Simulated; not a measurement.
# Run report: Si$_{3}$N$_{3}$H$_{13}$, single-point calculation

The run: single-point calculation of Si$_{3}$N$_{3}$H$_{13}$. Method and program: RKS PBE0-D4/def2-TZVPP.

The geometry is the reactant side of a reaction. The reaction was set up to form Si1–N5 and N2–H4 and to break Si1–N2 and H4–N5 (atoms counted from 1 in the order of the input); sticks are drawn by distance alone. The geometry comes from this level: PBE0-D4/def2-TZVP.

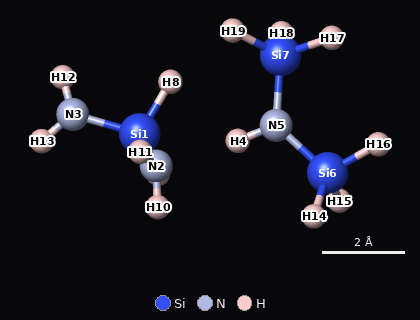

The input geometry (ball-and-stick view, seen at a tilt; atoms are numbered from 1 in the order of the input). Bond lengths as drawn: H–N 1.01 to 1.02 Å, H–Si 1.48 to 1.49 Å and N–Si 1.71 to 1.73 Å.

Key numbers

```csv
quantity,value
outcome,converged
total energy,−28305.1562 eV
mean-field energy,−28304.7782 eV
dispersion energy,−0.3780 eV
SCF solution under orbital rotations,stable
HOMO,−7.11 eV
LUMO,0.18 eV
hardware,"4 CPU threads and a GPU, shared host"
wall time,4.9 s (CPU time 4.2 s)
peak memory,0.88 GiB
```

Input
```yaml
crystal:
  periodic: [false, false, false]
  atoms:
    - {symbol: Si, position_ang: [-1.053397, 1.824989, -0.636752]}
    - {symbol: N, position_ang: [0.427128, 1.707667, 0.248774]}
    - {symbol: N, position_ang: [-1.094762, 3.107807, -1.767605]}
    - {symbol: H, position_ang: [0.555793, -0.371409, 0.547658]}
    - {symbol: N, position_ang: [0.623265, -1.388980, 0.607318]}
    - {symbol: Si, position_ang: [0.680088, -2.037180, 2.197093]}
    - {symbol: Si, position_ang: [0.490639, -2.214300, -0.894724]}
    - {symbol: H, position_ang: [-1.252902, 0.608448, -1.464541]}
    - {symbol: H, position_ang: [-2.079251, 1.899934, 0.439190]}
    - {symbol: H, position_ang: [0.462673, 2.106356, 1.174219]}
    - {symbol: H, position_ang: [1.301165, 1.859372, -0.233490]}
    - {symbol: H, position_ang: [-1.458154, 2.959534, -2.693748]}
    - {symbol: H, position_ang: [-1.119635, 4.078289, -1.503436]}
    - {symbol: H, position_ang: [1.706699, -1.332372, 3.015257]}
    - {symbol: H, position_ang: [-0.611549, -1.919068, 2.934317]}
    - {symbol: H, position_ang: [1.026044, -3.479012, 2.098344]}
    - {symbol: H, position_ang: [1.083169, -3.569557, -0.746161]}
    - {symbol: H, position_ang: [-0.911569, -2.382571, -1.374711]}
    - {symbol: H, position_ang: [1.224456, -1.458048, -1.947002]}
basis:
  gaussian: {orbitals: def2-TZVPP}
hamiltonian: {xc: pbe0, dispersion: d4}
output: {orbitals: {seedname: orbitals}}
```

Launch command:
```bash
dft run in.yaml --threads 4 --pin off --events-out ev --progress --plain --max-ram 66560MiB --backend cuda --devices 0, --max-vram 37GiB
```

The program's output
```
Functional definition: PBE0
  name "PBE0"
  cite "Adamo & Barone, J. Chem. Phys. 110, 6158 (1999) doi:10.1063/1.478522"
  cite "Perdew, Burke & Ernzerhof, Phys. Rev. Lett. 77, 3865 (1996) doi:10.1103/PhysRevLett.77.3865"
  parent pbe
  parameter a = 0.25
  parameter kappa = 0.804
  parameter beta = 0.06672455060314922
  exchange = (1 - a)*pbe_x(kappa = kappa, mu = beta*pi^2/3) + a*exact_x
  correlation = pbe_c(beta = beta)
2105 factors; their error is unknown
mean field evaluation 1: about -28288.4640 eV, gradient 9.5e1 eV
mean field evaluation 2: about -28266.5413 eV, gradient 1.3e2 eV
mean field evaluation 4: about -28304.5956 eV, gradient 7.9e0 eV
mean field evaluation 8: about -28304.7204 eV, gradient 5.6e-2 eV
mean field evaluation 16: about -28304.7782 eV, gradient 3.8e-5 eV
mean field -28304.77815193 eV, -1040.1814114157 hartree, gradient 3.8e-5 eV, S^2 0.000000; 0 other end points of the search recorded, 0 dependent functions left out
reference -28304.77819844 eV, -1040.1814131248 hartree; 38, 38 occupied and 363, 363 virtual orbitals, 2105 factors
Total energy: -28305.15622756 eV, -1040.1953054390 hartree
```

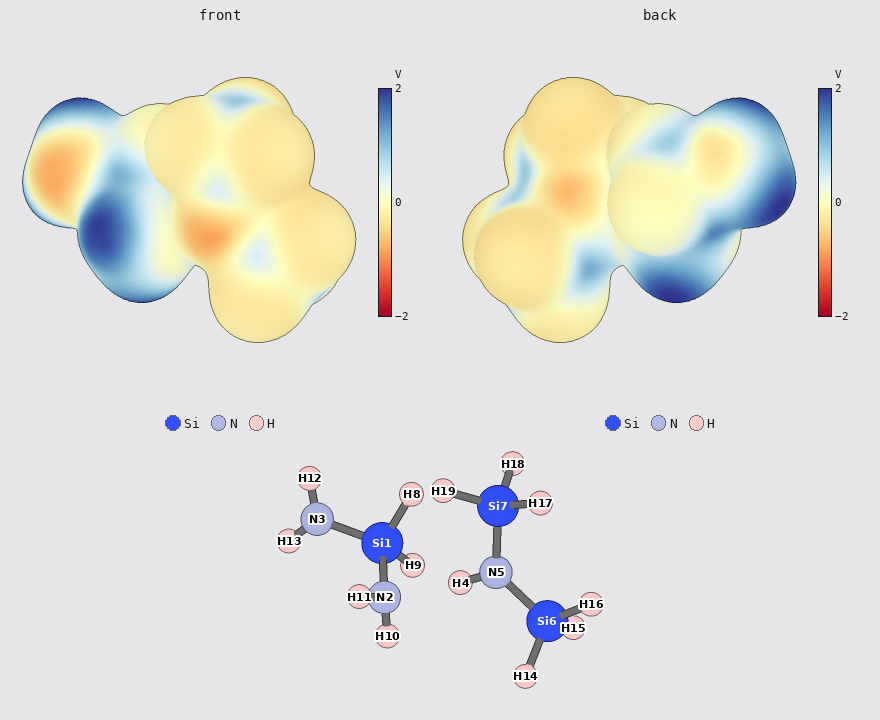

The molecular electrostatic potential painted on the density surface at 0.002 e/bohr³, seen at a tilt and from behind; red is negative and blue positive. The bare structure is drawn below in the same view.

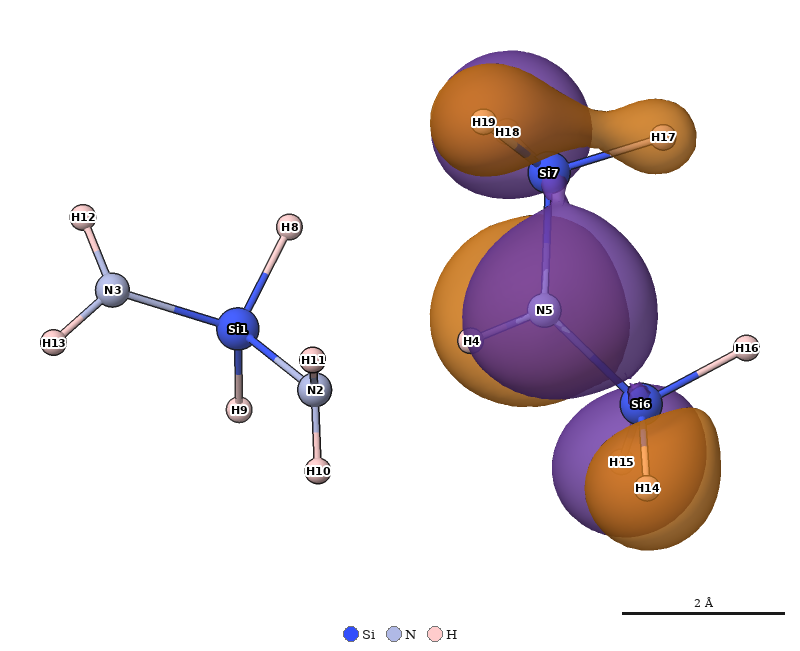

One frontier orbital at ±0.08 Å⁻³ᐟ² (orange and purple are the two phases), seen face on. The HOMO, at −7.11 eV. By Hirshfeld shares it lies mainly on N5 (50 %), Si7 (10 %), Si6 (10 %) and H18 (10 %).

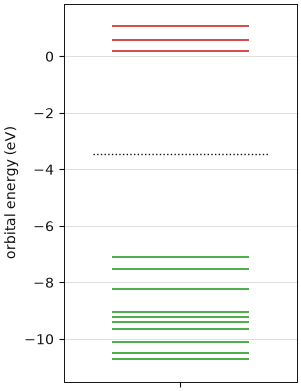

Orbital energies near the frontier; the dotted line parts filled from empty levels, and levels within 0.02 eV of each other stand side by side. Highest filled −7.11 eV, lowest empty 0.18 eV, 7.29 eV apart.

Hardware: one NVIDIA H100 GPU, with 4 threads of AMD EPYC 7R13. The machine and GPU were shared, and the program was a development build.
